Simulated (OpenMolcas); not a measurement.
## Multiconfigurational calculation for V²⁺

- system: V²⁺, among 6 point charges of −2 e at 1.94 Å, trigonal antiprism (D3d), axial distortion 0.91, whose field is part of the energies.
- method: state-averaged CASSCF, active space 3 electrons in the shell 3d, basis ANO-RCC-VDZP, DKH2 scalar Hamiltonian, spin-orbit coupling by RASSI with atomic mean-field integrals (OpenMolcas)

**Results in brief**

| quantity | value |
| --- | --- |
| outcome | converged |
| energy of the lowest spin-free term | −954.04742 hartree |
| energy of the lowest spin-orbit level | −954.04747 hartree |
| largest spread among components of a term | 0.0 cm⁻¹ |
| hardware | 1 CPU thread, shared host |
| wall time | 10 s |

**Notes**

Without dynamic correlation the splittings between terms come out too large, often by 20 to 50 %. To bear in mind: point charges lack covalency, field too small at true ligand charges.

**The input**
```
&GATEWAY
Coord
1

V 0.0 0.0 0.0
Basis=ANO-RCC-VDZP
Group=XYZ
NoMove
AngMom=0.0 0.0 0.0
AMFI
XField
3 Angstrom 0
0.000000 1.481970 1.251945 -2.000000
1.283424 -0.740985 1.251945 -2.000000
1.283424 0.740985 -1.251945 -2.000000
&SEWARD
&RASSCF
FileOrb=start.orb
Symmetry=1
Spin=4
nActEl=3 0 0
Inactive=3 6
Ras2=5 0
CIRoot=10 10 1
SDav=10
CIMx=300
Iter=120 100
PrWF=0.3
OrbListing=Nothing
MaxOrb=0
SupSym
1
10 4 5 6 7 8 11 12 13 14 15
0
>>> COPY $Project.JobIph JOB001
&RASSCF
FileOrb=start.orb
Symmetry=1
Spin=2
nActEl=3 0 0
Inactive=3 6
Ras2=5 0
CIRoot=40 40 1
SDav=40
CIMx=300
Iter=120 100
PrWF=0.3
OrbListing=Nothing
MaxOrb=0
SupSym
1
10 4 5 6 7 8 11 12 13 14 15
0
>>> COPY $Project.JobIph JOB002
&RASSI
NrOfJobIphs=2 10 40
1 2 3 4 5 6 7 8 9 10
1 2 3 4 5 6 7 8 9 10 11 12 13 14 15 16 17 18 19 20 21 22 23 24 25 26 27
28 29 30 31 32 33 34 35 36 37 38 39 40
IphNames
JOB001
JOB002
EJob
SpinOrbit
DIPRint=1.0
SOCoupling=1000.0
Subsets=2
Property=9
'ANGMOM' 1 'ANGMOM' 2 'ANGMOM' 3 'MLTPL  1' 1 'MLTPL  1' 2 'MLTPL  1' 3
'AMFI' 1 'AMFI' 2 'AMFI' 3
SOProperty=3
'ANGMOM' 1 'ANGMOM' 2 'ANGMOM' 3
```

The file start.orb holds starting orbitals from an earlier step. A driver script formed the levels outside the program, from RASSI's spin-orbit matrix and the active-space energies, averaged over the components of each term or state.

**The program's output (extracts)**
```
--- SEWARD ---
Basis set label: V.ANO-RCC...5S4P2D1F.

      Electronic valence basis set:
      ------------------
      Associated Effective Charge  23.000000 au
      Associated Actual Charge     23.000000 au
      Nuclear Model: Point charge

      Shell  nPrim  nBasis  Cartesian Spherical Contaminant
         s      21       5        X
         p      15       4        X
         d      10       2                 X
         f       6       1                 X
                  Relativistic Douglas-Kroll-Hess integrals:
                    - DKH order of Hamiltonian: 2
                    - DKH order of Properties : 0
                  Atomic mean-field integrals
--- RASSCF ---
Wave function specifications:
      -----------------------------

      Number of closed shell electrons          18
      Number of electrons in active shells       3
      Max number of holes in RAS1 space          0
      Max nr of electrons in RAS3 space          0
      Number of inactive orbitals                9
      Number of active orbitals                  5
      Number of secondary orbitals              20
      Spin quantum number                      1.5
      State symmetry                             1
Orbital specifications:
      -----------------------

      Symmetry species                           1   2
                                                ag  au
      Frozen orbitals                            0   0
      Inactive orbitals                          3   6
      Active orbitals                            5   0
      RAS1 orbitals                              0   0
      RAS2 orbitals                              5   0
      RAS3 orbitals                              0   0
      Secondary orbitals                         7  13
      Deleted orbitals                           0   0
      Number of basis functions                 15  19
      Number of CSFs                            10
      Number of root(s) required                10
      Iter CI   SX   CI       RASSCF       Energy    max ROT     max BLB   max BLB  Level Ln srch  Step   QN
          iter iter root      energy       change     param      element    value   shift minimum  type update
 Nr of preliminary CI iterations:   1
        1   1    7    0  -953.93143456    0.00E+00  -1.70E-01*   6  12 2 -1.43E-01*  0.00   0.00    SX    NO
        2   1    7    0  -953.95831469   -2.69E-02* -1.07E-01*   5  11 2  1.09E-01*  0.11   0.00    SX    NO
        3   1    7    0  -953.96392029   -5.61E-03* -7.99E-02    6  12 2 -8.12E-02*  0.00   0.00    SX    NO
        4   1    7    0  -953.96587207   -1.95E-03* -6.67E-02    5  11 2  6.58E-02*  0.09   0.00    SX    NO
        5   1    7    0  -953.96767607   -1.80E-03* -2.62E-02    4  10 2 -5.32E-02*  0.01   0.56    LS   YES
        6   1    6    0  -953.97075676   -3.08E-03*  3.10E-03    6  12 2 -6.30E-03*  0.04   1.12    QN   YES
        7   1    4    0  -953.97079404   -3.73E-05* -2.69E-05    6  12 2 -2.04E-04*  0.04   1.01    QN   YES
        8   1    4    0  -953.97079406   -1.82E-08*  1.04E-05    6  12 2 -2.29E-05   0.04   1.12    QN   YES
        9   1    3    0  -953.97079406   -4.58E-10   1.12E-06    6   9 2  6.85E-07   0.04   1.06    QN   YES
      Convergence after  9 iterations
       10   1    3    0  -953.97079406   -3.52E-12   1.12E-06    5  11 2  1.23E-07   0.04   1.06    QN   YES
      Natural orbitals and occupation numbers for root  1
      sym 1:   0.002642   0.002642   1.000000   0.997358   0.997358
      Natural orbitals and occupation numbers for root  2
      sym 1:   0.857042   0.142958   0.142958   0.857042   1.000000
      Natural orbitals and occupation numbers for root  3
      sym 1:   0.142958   0.857042   0.142958   0.857042   1.000000
::    RASSCF root number  1 Total energy:   -954.04742153
::    RASSCF root number  2 Total energy:   -954.00969720
::    RASSCF root number  3 Total energy:   -954.00969718
::    RASSCF root number  4 Total energy:   -953.99057610
::    RASSCF root number  5 Total energy:   -953.97292955
::    RASSCF root number  6 Total energy:   -953.96485223
::    RASSCF root number  7 Total energy:   -953.96485221
::    RASSCF root number  8 Total energy:   -953.93352917
::    RASSCF root number  9 Total energy:   -953.93352912
::    RASSCF root number 10 Total energy:   -953.88085632
--- RASSCF ---
Wave function specifications:
      -----------------------------

      Number of closed shell electrons          18
      Number of electrons in active shells       3
      Max number of holes in RAS1 space          0
      Max nr of electrons in RAS3 space          0
      Number of inactive orbitals                9
      Number of active orbitals                  5
      Number of secondary orbitals              20
      Spin quantum number                      0.5
      State symmetry                             1
Orbital specifications:
      -----------------------

      Symmetry species                           1   2
                                                ag  au
      Frozen orbitals                            0   0
      Inactive orbitals                          3   6
      Active orbitals                            5   0
      RAS1 orbitals                              0   0
      RAS2 orbitals                              5   0
      RAS3 orbitals                              0   0
      Secondary orbitals                         7  13
      Deleted orbitals                           0   0
      Number of basis functions                 15  19
      Number of CSFs                            40
      Number of root(s) required                40
      Iter CI   SX   CI       RASSCF       Energy    max ROT     max BLB   max BLB  Level Ln srch  Step   QN
          iter iter root      energy       change     param      element    value   shift minimum  type update
 Nr of preliminary CI iterations:   1
        1   1    6    0  -953.87914216    0.00E+00   3.26E-02    6  13 1 -9.88E-03*  0.03   0.00    SX    NO
        2   1    7    0  -953.87977463   -6.32E-04* -2.27E-02    4  11 2 -2.60E-02*  0.00   0.00    SX    NO
        3   1    7    0  -953.87982935   -5.47E-05*  2.32E-02    4  11 2  2.06E-02*  0.02   0.00    SX    NO
        4   1    7    0  -953.87987842   -4.91E-05* -2.20E-02    4  11 2 -2.05E-02*  0.00   0.00    SX    NO
        5   1    7    0  -953.87991178   -3.34E-05*  1.03E-02    4  11 2  1.96E-02*  0.02   0.51    LS   YES
        6   1    5    0  -953.88038693   -4.75E-04*  5.53E-04    6  12 2  8.65E-04*  0.01   1.05    QN   YES
        7   1    4    0  -953.88038801   -1.08E-06* -2.13E-06    5  10 2 -1.59E-05   0.01   0.99    QN   YES
        8   1    3    0  -953.88038801   -1.82E-10   9.23E-07    4  11 2 -1.89E-06   0.01   1.16    QN   YES
      Convergence after  8 iterations
        9   1    3    0  -953.88038801   -4.77E-12   9.23E-07    6  12 2  6.10E-08   0.01   1.16    QN   YES
      Natural orbitals and occupation numbers for root  1
      sym 1:   0.054712   0.011481   1.454174   0.514341   0.965293
      Natural orbitals and occupation numbers for root  2
      sym 1:   0.020453   0.049393   0.479515   1.027238   1.423400
      Natural orbitals and occupation numbers for root  3
      sym 1:   0.033411   0.031031   0.658129   1.293262   0.984167
::    RASSCF root number  1 Total energy:   -953.98227342
::    RASSCF root number  2 Total energy:   -953.98227341
::    RASSCF root number  3 Total energy:   -953.97878851
::    RASSCF root number  4 Total energy:   -953.97878849
::    RASSCF root number  5 Total energy:   -953.96842599
::    RASSCF root number  6 Total energy:   -953.95999534
::    RASSCF root number  7 Total energy:   -953.94736836
::    RASSCF root number  8 Total energy:   -953.94182552
::    RASSCF root number  9 Total energy:   -953.94182549
::    RASSCF root number 10 Total energy:   -953.94015473
::    RASSCF root number 11 Total energy:   -953.93745607
::    RASSCF root number 12 Total energy:   -953.93745606
::    RASSCF root number 13 Total energy:   -953.93053707
::    RASSCF root number 14 Total energy:   -953.93053706
::    RASSCF root number 15 Total energy:   -953.91505560
::    RASSCF root number 16 Total energy:   -953.90626009
::    RASSCF root number 17 Total energy:   -953.90626008
::    RASSCF root number 18 Total energy:   -953.89836846
::    RASSCF root number 19 Total energy:   -953.89836845
::    RASSCF root number 20 Total energy:   -953.89739147
::    RASSCF root number 21 Total energy:   -953.89335878
::    RASSCF root number 22 Total energy:   -953.89335878
::    RASSCF root number 23 Total energy:   -953.87653499
::    RASSCF root number 24 Total energy:   -953.87653496
::    RASSCF root number 25 Total energy:   -953.86864899
::    RASSCF root number 26 Total energy:   -953.86612596
::    RASSCF root number 27 Total energy:   -953.86240804
::    RASSCF root number 28 Total energy:   -953.85554726
::    RASSCF root number 29 Total energy:   -953.85554724
::    RASSCF root number 30 Total energy:   -953.85548326
--- RASSI ---
SPIN-FREE ENERGIES:
  (Shifted by EMIN (a.u.) =       -954.0474215309)

 SF State       Relative EMIN(au)   Rel lowest level(eV)    D:o, cm**(-1)      L_eff

     1             0.0000000000        0.0000000000              0.0000         2.9
     2             0.0377243292        1.0265312932           8279.5332         2.9
     3             0.0377243469        1.0265317751           8279.5371         2.9
     4             0.0568454277        1.5468428895          12476.1293         3.0
    11             0.0651481101        1.7727703863          14298.3574         3.9
    12             0.0651481160        1.7727705465          14298.3587         3.9
    13             0.0686330242        1.8675997311          15063.2077         4.1
    14             0.0686330380        1.8676001058          15063.2107         4.1
     5             0.0744919836        2.0270301381          16349.1006         2.7
    15             0.0789955457        2.1495783053          17337.5183         3.6
     6             0.0825693029        2.2468251922          18121.8673         2.8
     7             0.0825693247        2.2468257853          18121.8721         2.8
    16             0.0874261889        2.3789877941          19187.8306         3.3
    17             0.1000531700        2.7225854550          21959.1326         4.0
    18             0.1055960132        2.8734138999          23175.6461         4.0
    19             0.1055960405        2.8734146446          23175.6521         4.0
    20             0.1072667962        2.9188782237          23542.3406         3.7
    21             0.1099654620        2.9923126596          24134.6292         3.4
    22             0.1099654670        2.9923127956          24134.6303         3.4
     8             0.1138923615        3.0991690384          24996.4840         1.5
     9             0.1138924075        3.0991702906          24996.4941         1.5
    23             0.1168844609        3.1805882124          25653.1740         4.3
    24             0.1168844742        3.1805885742          25653.1769         4.3
    25             0.1323659277        3.6018603851          29050.9632         4.5
    26             0.1411614456        3.8411986190          30981.3562         4.2
    27             0.1411614467        3.8411986490          30981.3565         4.2
    28             0.1490530666        4.0559405653          32713.3668         3.1
    29             0.1490530779        4.0559408741          32713.3693         3.1
    30             0.1500300638        4.0825260155          32927.7930         4.1
    31             0.1540627461        4.1922608890          33812.8644         3.4
    32             0.1540627461        4.1922608890          33812.8644         3.4
    10             0.1665652143        4.5324703817          36556.8390         1.5
    33             0.1708865405        4.6500596591          37505.2605         3.7
    34             0.1708865730        4.6500605423          37505.2676         3.7
    35             0.1787725406        4.8646486521          39236.0374         3.2
    36             0.1812955667        4.9333036902          39789.7777         3.7
    37             0.1850134874        5.0344734657          40605.7669         3.1
    38             0.1918742675        5.2211648039          42111.5341         3.5
    39             0.1918742957        5.2211655697          42111.5403         3.5
    40             0.1919382693        5.2229063806          42125.5809         3.7
Eigenvalues of complex Hamiltonian:
   -----------------------------------
  (Shifted by EMIN (a.u.) =       -954.0474215309)

 SO State       Relative EMIN(au)   Rel lowest level(eV)    D:o, cm**(-1)     J-value

     1            -0.0000458154        0.0000000000              0.0000         3.0
     2            -0.0000458154        0.0000000000              0.0000         3.0
     3            -0.0000309092        0.0004056198              3.2715         2.8
     4            -0.0000309092        0.0004056198              3.2715         2.8
     5             0.0375064394        1.0218489098           8241.7673         2.9
     6             0.0375064394        1.0218489098           8241.7673         2.9
     7             0.0376321944        1.0252708779           8269.3673         3.2
     8             0.0376321944        1.0252708779           8269.3673         3.2
     9             0.0377634182        1.0288416595           8298.1676         3.2
    10             0.0377634182        1.0288416595           8298.1676         3.2
    11             0.0378989598        1.0325299354           8327.9156         2.9
    12             0.0378989598        1.0325299354           8327.9156         2.9
    13             0.0567408783        1.5452446558          12463.2387         1.7
    14             0.0567408783        1.5452446558          12463.2387         1.7
    15             0.0568042583        1.5469693128          12477.1490         2.1
    16             0.0568042583        1.5469693128          12477.1490         2.1
    17             0.0649544956        1.7687485687          14265.9193         2.7
    18             0.0649544956        1.7687485687          14265.9193         2.7
    19             0.0652900363        1.7778790960          14339.5620         2.7
    20             0.0652900363        1.7778790960          14339.5620         2.7
    21             0.0685421158        1.8663726892          15053.3109         2.8
    22             0.0685421158        1.8663726892          15053.3109         2.8
    23             0.0686718067        1.8699017558          15081.7748         2.9
    24             0.0686718067        1.8699017558          15081.7748         2.9
    25             0.0744439832        2.0269706799          16348.6211         2.3
    26             0.0744439832        2.0269706799          16348.6211         2.3
    27             0.0745655541        2.0302787938          16375.3028         1.9
    28             0.0745655541        2.0302787938          16375.3028         1.9
    29             0.0788404266        2.1466040011          17313.5289         3.2
    30             0.0788404266        2.1466040011          17313.5289         3.2
    31             0.0821619720        2.2369878558          18042.5238         2.6
    32             0.0821619720        2.2369878558          18042.5238         2.6
    33             0.0824653941        2.2452443911          18109.1173         2.9
    34             0.0824653941        2.2452443911          18109.1173         2.9
    35             0.0827231405        2.2522580296          18165.6861         2.9
    36             0.0827231405        2.2522580296          18165.6861         2.9
    37             0.0830264281        2.2605109043          18232.2500         2.6
    38             0.0830264281        2.2605109043          18232.2500         2.6
    39             0.0875107512        2.3825355534          19216.4452         3.0
    40             0.0875107512        2.3825355534          19216.4452         3.0
    41             0.1000885164        2.7247939782          21976.9456         3.2
Weights of the five most important spin-orbit-free states for each spin-orbit state.

 SO State  Total energy (au)           Spin-free states, spin, and weights
 -------------------------------------------------------------------------------------------------------
    1        -0.000046       1 1.5  0.9990    2 1.5  0.0004    3 1.5  0.0004   16 0.5  0.0001    4 1.5  0.0000
    2        -0.000046       1 1.5  0.9990    2 1.5  0.0004    3 1.5  0.0004   16 0.5  0.0001    4 1.5  0.0000
    3        -0.000031       1 1.5  0.9994    3 1.5  0.0002    2 1.5  0.0002    4 1.5  0.0001   22 0.5  0.0000
    4        -0.000031       1 1.5  0.9994    3 1.5  0.0002    2 1.5  0.0002    4 1.5  0.0001   22 0.5  0.0000
    5         0.037506       2 1.5  0.4997    3 1.5  0.4997    1 1.5  0.0003   15 0.5  0.0001    4 1.5  0.0001
    6         0.037506       2 1.5  0.4997    3 1.5  0.4997    1 1.5  0.0003   15 0.5  0.0001    4 1.5  0.0001
    7         0.037632       2 1.5  0.4993    3 1.5  0.4991    1 1.5  0.0006   11 0.5  0.0003   12 0.5  0.0003
    8         0.037632       2 1.5  0.4993    3 1.5  0.4991    1 1.5  0.0006   11 0.5  0.0003   12 0.5  0.0003
    9         0.037763       3 1.5  0.4993    2 1.5  0.4992    1 1.5  0.0004   12 0.5  0.0003   11 0.5  0.0003
   10         0.037763       3 1.5  0.4993    2 1.5  0.4992    1 1.5  0.0004   12 0.5  0.0003   11 0.5  0.0003
   11         0.037899       3 1.5  0.4995    2 1.5  0.4995   11 0.5  0.0002   12 0.5  0.0002   14 0.5  0.0001
   12         0.037899       3 1.5  0.4995    2 1.5  0.4995   11 0.5  0.0002   12 0.5  0.0002   14 0.5  0.0001
```

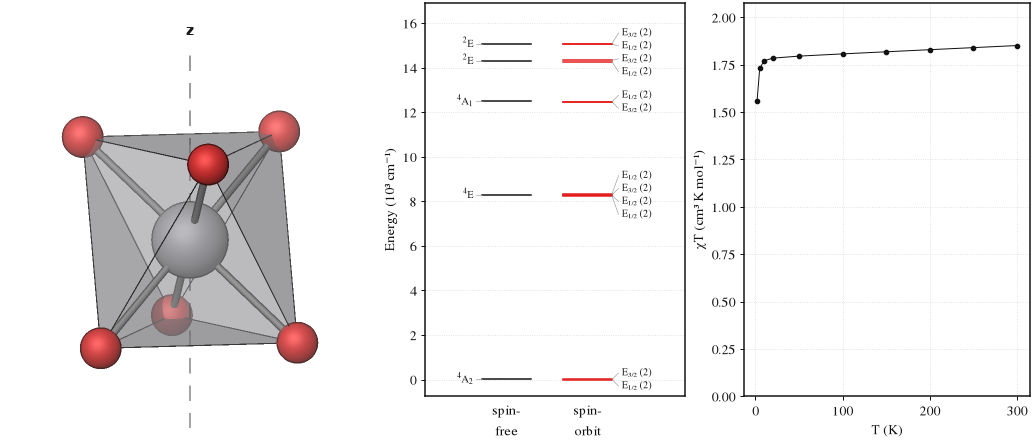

**Figure 1.** V²⁺ (3d³) among 6 point charges of −2 e at 1.94 Å, arranged as: trigonal antiprism (D3d), axial distortion 0.91, with its levels and susceptibility. Labels give the representation in O, Td, D4 or D3 as the site allows (double group for half-integer spin) where it could be assigned and, in brackets, the degeneracy; spin-free states, where drawn, share the zero of the spin-orbit levels. Powder susceptibility by Van Vleck's formula. The ground level is E₁/₂, a Kramers doublet, 100 % from states of spin multiplicity 4. Its principal g values are 1.98, 3.88 and 3.88, easy-plane. The next level lies at 3.3 cm⁻¹ (E₃/₂). The lowest spin-free state is ⁴A₂, from the free-ion F term; of the same spin there follow at 8,280 cm⁻¹ (⁴E) and 12,500 cm⁻¹ (⁴A₁) above it. χT is 1.56 cm³ K mol⁻¹ at 2 K and 1.85 at 300 K, an effective moment of 3.85 μB.
